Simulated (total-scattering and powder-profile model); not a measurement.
# What X-rays and neutrons weigh differently in Ba₃MnN₃

Ba₃MnN₃, hexagonal, space group P6₃/m (No. 176), with a = 8.203 Å and c = 5.534 Å (computed by DFT). Both functions were computed from this structure, cut at Q = 18 Å⁻¹.

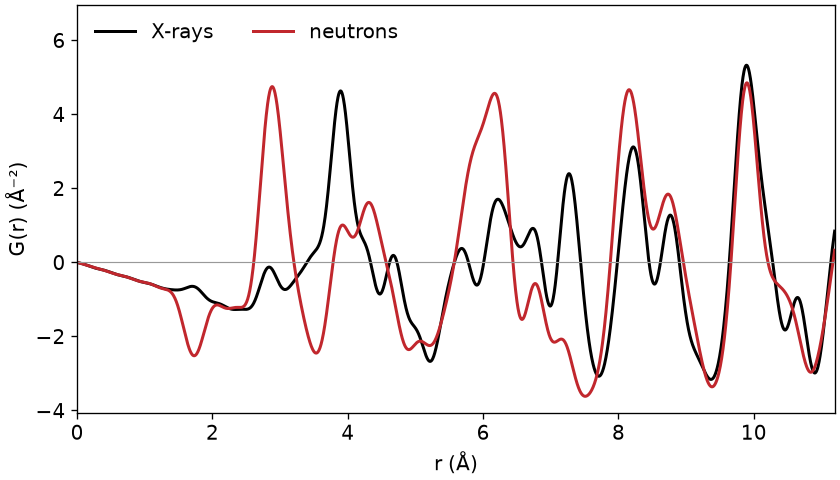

Every pair of atoms contributes at the same distance to both curves, but not with the same weight, since it counts by the product of what both atoms scatter. N–N pairs, nearest at 2.98 Å, have a weight of 0.05 with X-rays and 2.74 with neutrons (1 would be a pair of average scatterers). X-rays weigh atoms by their electrons (Ba 56, Mn 25 and N 7), neutrons by nuclear scattering lengths (Ba 5.1 fm, Mn −3.7 fm and N 9.4 fm). The run says nothing on whether this crystal structure is the stable one.
